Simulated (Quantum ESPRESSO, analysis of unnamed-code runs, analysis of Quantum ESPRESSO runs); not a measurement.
# Charge-transition level of the Co on the Ga site in GaAs (LDA) (Quantum ESPRESSO), part 3 of 4

How near does this set-up come to the measured charge-transition level? Subject: Co on the Ga site in GaAs. Set-up: LDA, GBRV 1.5 LDA, 32-site cell, LDA lattice, k: the single point 1/4 1/4 1/4 then 2x2x2 shifted, dielectric constants 10.9 and 12.9 (handbook). The model is a cell of 32 host atoms with 1 Ga taken out and 1 Co put in. The level is the Fermi energy at which two charge states have equal formation energy, after a correction for the images of the charge. A local or semilocal functional is the cheapest first rung.

Quantum ESPRESSO 7.5; LDA, GBRV 1.5 LDA, 32-site cell, LDA lattice, k: the single point 1/4 1/4 1/4 then 2x2x2 shifted, dielectric constants 10.9 and 12.9 (handbook).

So far: Set-up; Relaxation, charge 0; Single point, charge 0.

**4. Relaxation, charge −1**

Level of this step: Quantum ESPRESSO plane-wave DFT, LDA, GBRV 1.5 LDA potentials; relaxation of all atoms of a defect supercell (Quantum ESPRESSO).

The input, pw.in:

```
&CONTROL
  calculation = 'relax'
  prefix = 'pwscf'
  outdir = './tmp'
  pseudo_dir = './pseudo'
  tprnfor = .true.
  disk_io = 'low'
  nstep = 70
  forc_conv_thr = 0.00078
  etot_conv_thr = 0.0001
/
&SYSTEM
  ibrav = 0
  nat = 32
  ntyp = 3
  ecutwfc = 45
  ecutrho = 360
  nbnd = 197
  occupations = 'smearing'
  smearing = 'fd'
  degauss = 0.00073499
  nspin = 2
  starting_magnetization(1) = 0.0263
  starting_magnetization(2) = 0.0294
  starting_magnetization(3) = 0.1
  tot_magnetization = 3
  tot_charge = -1
  nosym = .true.
/
&ELECTRONS
  conv_thr = 3d-08
  electron_maxstep = 100
  mixing_beta = 0.3
/
&IONS
  ion_dynamics = 'bfgs'
/
ATOMIC_SPECIES
Ga    69.7230 ga_lda_v1.4.uspp.F.UPF
Co    58.9332 co_lda_v1.2.uspp.F.UPF
As    74.9216 as_lda_v1.uspp.F.UPF
CELL_PARAMETERS angstrom
  -5.6024042237    5.6024042237   -5.6024042237
   5.6024042237    5.6024042237    5.6024042237
   5.6024042237   -5.6024042237   -5.6024042237
ATOMIC_POSITIONS crystal
Ga    -0.0004757949    0.0051415613    0.0007329249
Ga     0.0033070448    0.2493126331    0.7470800220
Ga     0.0057077565    0.5034118195    0.5009057013
Ga     0.0017892730    0.7456969885    0.2497962618
[... 1 atom line left out ...]
Ga     0.2495066023    0.2455981659    0.4950454208
Co     0.2467551795    0.4962890917    0.2516379260
Ga     0.2555997029    0.7508032105    0.0035842204
[... 1 atom line left out ...]
Ga     0.4961016070    0.2462553188    0.2511337638
[... 3 atom lines left out ...]
Ga     0.7539450865    0.2513851312    0.0057601810
[... 4 atom lines left out ...]
As    -0.0043045116    0.4989028888    0.2518337613
[... 2 atom lines left out ...]
As     0.2526484592    0.2523996555    0.2471169556
As     0.2529152114    0.4971698407   -0.0021029703
[... 4 atom lines left out ...]
As     0.5013962416    0.7469831627    0.4958565823
[... 3 atom lines left out ...]
As     0.7536644603    0.7562613379    0.2537096206
K_POINTS crystal
1
0.25 0.25 0.25 1.0
```

The run is started by

```
> OMP_NUM_THREADS=1 mpirun -n 4 pw.x -in pw.in > pw.out
```

Output:

```text
[shortened: banners, details of potentials and solvers, and blank lines are left out]
[banner, memory and clock lines left out]
     one sub-group per band group will be used
     bravais-lattice index     =            0
     lattice parameter (alat)  =      18.3372  a.u.
     unit-cell volume          =    4746.5703 (a.u.)^3
     number of atoms/cell      =           32
     number of atomic types    =            3
     number of electrons       =       383.00 (up: 193.00, down: 190.00)
     number of Kohn-Sham states=          197
     kinetic-energy cutoff     =      45.0000  Ry
     charge density cutoff     =     360.0000  Ry
     scf convergence threshold =      3.0E-08
     mixing beta               =       0.3000
     number of iterations used =            8  plain     mixing
     energy convergence thresh.=      1.0E-04
     force convergence thresh. =      7.8E-04
     Exchange-correlation= SLA  PZ   NOGX NOGC
                           (   1   1   0   0   0   0   0)
     nstep                     =           70
     crystal axes: (cart. coord. in units of alat)
               a(1) = (  -0.577350   0.577350  -0.577350 )
               a(2) = (   0.577350   0.577350   0.577350 )
               a(3) = (   0.577350  -0.577350  -0.577350 )
     PseudoPot. # 1 for Ga read from file:
     ga_lda_v1.4.uspp.F.UPF
     Pseudo is Ultrasoft + core correction, Zval = 19.0
[...]
PseudoPot. # 2 for Co read from file:
     co_lda_v1.2.uspp.F.UPF
     Pseudo is Ultrasoft + core correction, Zval = 17.0
[...]
PseudoPot. # 3 for As read from file:
     as_lda_v1.uspp.F.UPF
     Pseudo is Ultrasoft + core correction, Zval =  5.0
[...]
atomic species   valence    mass     pseudopotential
     Ga               19.00    69.72300     Ga( 1.00)
     Co               17.00    58.93320     Co( 1.00)
     As                5.00    74.92160     As( 1.00)
     Starting magnetic structure
     atomic species   magnetization
     Ga              0.026
     Co              0.029
     As              0.100
     No symmetry found
     site n.     atom                  positions (alat units)
         1        Ga     tau(   1) = (   0.0036663   0.0022706   0.0028200  )
         2        Ga     tau(   2) = (   0.5733582  -0.2854768  -0.2892955  )
         3        Ga     tau(   3) = (   0.5765476   0.0047423  -0.0018485  )
         4        Ga     tau(   4) = (   0.5737153   0.2873415   0.2852754  )
         5        Ga     tau(   5) = (   0.2836541  -0.2890724  -0.5762633  )
         6        Ga     tau(   6) = (   0.2835581   0.0000343  -0.2880711  )
         7        Co     tau(   7) = (   0.2893517   0.2837136  -0.0012148  )
         8        Ga     tau(   8) = (   0.2879752   0.5789776   0.2838365  )
[...]
number of k points=     1  Fermi-Dirac smearing, width (Ry)=  0.0007
                       cart. coord. in units 2pi/alat
        k(    1) = (   0.4330127   0.4330127  -0.4330127), wk =   1.0000000
     Dense  grid:   547711 G-vectors     FFT dimensions: ( 120, 120, 120)
     Smooth grid:   193545 G-vectors     FFT dimensions: (  80,  80,  80)
     Generating pointlists ...
     new r_m :   0.0997 (alat units)  1.8278 (a.u.) for type    1
     new r_m :   0.1009 (alat units)  1.8494 (a.u.) for type    2
     new r_m :   0.0997 (alat units)  1.8278 (a.u.) for type    3
     starting charge     365.9967, renormalised to     383.0000
     Self-consistent Calculation
     iteration #  1     ecut=    45.00 Ry     beta= 0.30
     total energy              =   -7109.10469630 Ry
     estimated scf accuracy    <     158.68443589 Ry
     total magnetization       =     3.00 Bohr mag/cell
     absolute magnetization    =     3.20 Bohr mag/cell
     iteration #  2     ecut=    45.00 Ry     beta= 0.30
     total energy              =   -7153.73030958 Ry
     estimated scf accuracy    <      53.43759480 Ry
     total magnetization       =     3.00 Bohr mag/cell
[...]
[... 155 further cycles ...]
[...]
iteration #  9     ecut=    45.00 Ry     beta= 0.30
     total energy              =   -7159.73234716 Ry
     estimated scf accuracy    <          1.0E-09 Ry
     total magnetization       =     3.00 Bohr mag/cell
     absolute magnetization    =     3.04 Bohr mag/cell
     iteration # 10     ecut=    45.00 Ry     beta= 0.30
     Magnetic moment per site  (integrated on atomic sphere of radius R)
     atom   1 (R=0.100)  charge= 16.8728  magn=  0.0089
     atom   2 (R=0.100)  charge= 16.8727  magn=  0.0089
     atom   3 (R=0.100)  charge= 16.8726  magn=  0.0090
     atom   4 (R=0.100)  charge= 16.8728  magn=  0.0089
     atom   5 (R=0.100)  charge= 16.8732  magn=  0.0030
     atom   6 (R=0.100)  charge= 16.8730  magn=  0.0090
     atom   7 (R=0.098)  charge= 15.2091  magn=  1.6324
     atom   8 (R=0.100)  charge= 16.8729  magn=  0.0089
[...]
End of self-consistent calculation
 ------ SPIN UP ------------
          k = 0.4330 0.4330-0.4330 ( 24208 PWs)   bands (ev):
   -87.4226 -86.7885 -86.7884 -86.7875 -86.7874 -86.7871 -86.7865 -86.7847
   -86.7841 -86.7833 -86.7286 -86.7286 -86.7285 -86.7284 -86.7280 -86.7280
   -86.7278 -86.7274 -86.7272 -86.7270 -86.7270 -86.7270 -86.7269 -86.7269
   -86.7268 -86.7268 -86.7265 -86.7263 -86.7262 -86.7261 -86.7258 -86.7256
   -86.7256 -86.7252 -86.7214 -86.7213 -86.7212 -86.7209 -86.7208 -86.7207
   -86.7203 -86.7202 -86.7202 -86.7198 -86.7196 -86.7194 -51.1180 -51.1154
   -51.1127  -7.7397  -7.7395  -7.7392  -7.7391  -7.7388  -7.7364  -7.7361
    -7.7359  -7.7336  -7.6931  -7.6929  -7.6927  -7.6806  -7.6624  -7.6622
[...]
------ SPIN DOWN ----------
          k = 0.4330 0.4330-0.4330 ( 24208 PWs)   bands (ev):
   -86.7872 -86.7871 -86.7862 -86.7861 -86.7858 -86.7851 -86.7835 -86.7829
   -86.7821 -86.7255 -86.7254 -86.7253 -86.7252 -86.7249 -86.7248 -86.7246
   -86.7245 -86.7244 -86.7243 -86.7242 -86.7242 -86.7240 -86.7239 -86.7239
   -86.7238 -86.7237 -86.7236 -86.7236 -86.7235 -86.7231 -86.7231 -86.7230
   -86.7226 -86.7170 -86.7169 -86.7168 -86.7166 -86.7165 -86.7164 -86.7160
   -86.7159 -86.7158 -86.7155 -86.7153 -86.7150 -85.3796 -49.1642 -49.1630
   -49.1619  -7.7358  -7.7356  -7.7353  -7.7353  -7.7350  -7.7324  -7.7321
    -7.7319  -7.7288  -7.6859  -7.6857  -7.6855  -7.6718  -7.6550  -7.6548
[...]
the spin up/dw Fermi energies are     8.2940    7.5396 ev
!    total energy              =   -7159.73234716 Ry
     estimated scf accuracy    <          1.9E-10 Ry
     smearing contrib. (-TS)   =       0.00000000 Ry
     internal energy E=F+TS    =   -7159.73234716 Ry
     The total energy is F=E-TS. E is the sum of the following terms:
     one-electron contribution =   -6331.53080058 Ry
     hartree contribution      =    3291.07195411 Ry
     xc contribution           =   -1247.77865997 Ry
     ewald contribution        =   -2871.49484072 Ry
     total magnetization       =     3.00 Bohr mag/cell
     absolute magnetization    =     3.04 Bohr mag/cell
     convergence has been achieved in  10 iterations
     Forces acting on atoms (cartesian axes, Ry/au):
     atom    1 type  1   force =     0.00017323    0.00004514    0.00015195
     atom    2 type  1   force =    -0.00004819   -0.00013945   -0.00004531
     atom    3 type  1   force =    -0.00011930    0.00006169   -0.00029426
     atom    4 type  1   force =    -0.00032946    0.00002827    0.00019831
     atom    5 type  1   force =    -0.00077694    0.00010749    0.00045623
     atom    6 type  1   force =    -0.00011626    0.00021241   -0.00016504
     atom    7 type  2   force =     0.00030002   -0.00026576   -0.00010999
     atom    8 type  1   force =    -0.00010871    0.00018118   -0.00038026
[...]
Total force =     0.002607     Total SCF correction =     0.000052
     Energy error            =      2.9E-05 Ry
     Gradient error          =      7.8E-04 Ry/Bohr
     bfgs converged in  15 scf cycles and  14 bfgs steps
     (criteria: energy <  1.0E-04 Ry, force <  7.8E-04 Ry/Bohr)
     End of BFGS Geometry Optimization
     Final energy             =   -7159.7323471554 Ry
Begin final coordinates
ATOMIC_POSITIONS (crystal)
Ga               0.0050755192        0.0042098504        0.0054130371
Ga               0.0057616803        0.2552859484        0.7548438109
Ga              -0.0004544240        0.5002755960        0.4957737908
Ga              -0.0001556721        0.7453007543        0.2508935166
Ga               0.2505787265        0.0005686677        0.7514000588
Ga               0.2499300455        0.2487960087        0.4956057321
Co               0.2505035767        0.5001362109        0.2505254735
Ga               0.2503083890        0.7455139825        0.0001416976
[...]
End final coordinates
```

The steps of the relaxation:

```csv
step,energy less that of the first step (eV)
0,0.0000
1,-0.2922
2,-0.4891
3,-0.6419
4,-0.6860
5,-0.7036
6,-0.7253
7,-0.7309
8,-0.7322
9,-0.7335
10,-0.7348
11,-0.7355
12,-0.7364
13,-0.7373
14,-0.7377
```

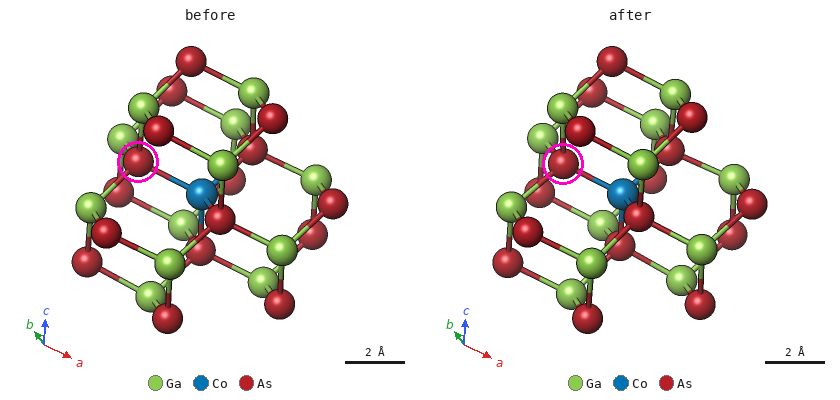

Before and after: the atoms that start within 5 Å of the centre. As19, which moves most, is ringed if it is among them.

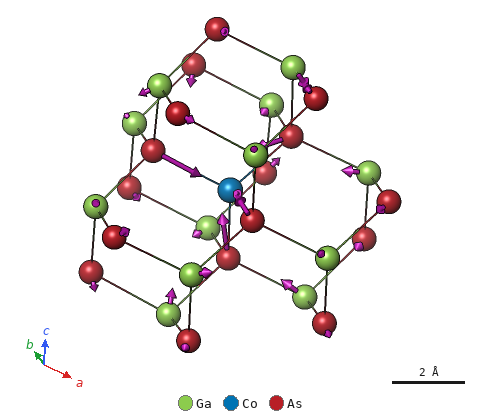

Displacements in the relaxation near the centre, exaggerated; the longest in the cell stands for 0.18 Å.

The atoms that moved most (Å):

| atom | dx | dy | dz | length |
| --- | --- | --- | --- | --- |
| As19 | -0.104 | 0.120 | -0.094 | 0.184 |
| As23 | 0.126 | -0.089 | -0.063 | 0.166 |
| As28 | -0.027 | -0.094 | 0.076 | 0.124 |
| As22 | 0.100 | 0.029 | 0.060 | 0.121 |
| Ga11 | 0.050 | -0.068 | 0.024 | 0.088 |
| Ga12 | -0.052 | 0.065 | 0.004 | 0.084 |
| Ga16 | 0.012 | -0.067 | 0.041 | 0.080 |
| Ga2 | 0.063 | 0.004 | -0.024 | 0.068 |

The relaxed structure:

```
CELL_PARAMETERS angstrom
-5.60240 5.60240 -5.60240
5.60240 5.60240 5.60240
5.60240 -5.60240 -5.60240
ATOMIC_POSITIONS crystal
Ga 0.00508 0.00421 0.00541
Ga 0.00576 0.25529 0.75484
Ga 0.99955 0.50028 0.49577
Ga 0.99984 0.74530 0.25089
Ga 0.25058 0.00057 0.75140
Ga 0.24993 0.24880 0.49561
Co 0.25050 0.50014 0.25053
Ga 0.25031 0.74551 0.00014
Ga 0.50164 0.99643 0.50196
Ga 0.49505 0.24946 0.25069
Ga 0.49560 0.50027 0.00010
Ga 0.50062 0.75033 0.74605
Ga 0.75003 0.99994 0.25034
Ga 0.75499 0.25520 0.00585
Ga 0.75026 0.50008 0.75074
Ga 0.74585 0.75051 0.50117
As 0.00002 0.00089 0.75133
As 0.00112 0.25099 0.50040
As 0.01474 0.50034 0.25092
As 0.00124 0.75025 0.00163
As 0.25057 0.99899 0.50001
As 0.24991 0.26398 0.25073
As 0.25060 0.50049 0.01472
As 0.25028 0.74932 0.74998
As 0.49940 0.99959 0.25105
As 0.50088 0.25135 0.00200
As 0.49889 0.49972 0.74954
As 0.48626 0.73621 0.48666
As 0.75089 0.00072 0.00022
As 0.75197 0.25042 0.75198
As 0.74928 0.49994 0.49955
As 0.74960 0.74914 0.25067
```

Neighbours of Co7 at the end:

```
atom  distance (Å)
As23         2.290
As19         2.290
As28         2.290
As22         2.290
Ga10         3.924
Ga16         3.925
Ga14         3.926
Ga12         3.926
Ga11         3.926
 Ga2         3.927
 Ga8         3.928
 Ga4         3.929
 Ga1         3.929
 Ga3         3.932
 Ga9         3.932
 Ga6         3.933
```

This step gave:

```yaml
total_moment: 3.000 μB
integral_of_the_absolute_spin_density: 3.043 μB
```

First to last step the energy falls by 0.738 eV; the largest move, 0.18 Å, is that of As19. Judged within 0.08 Å, the space group went from P1 to I-43m.

[end of part 3 of 4]

[Logs are printed without paths, hosts, clocks, repeated set-up lines and the standing remarks that a program may print on its own settings, such as how far it seeks lower states.]

[Hosts, paths, dates, database ids (printed as entryN), source tags and the programs' standing remarks are cut or masked in the printed files.]

[For some hosts the program warned that the k-mesh of the response run may be too coarse for force constants and the static dielectric constant; such warnings are not shown here.]
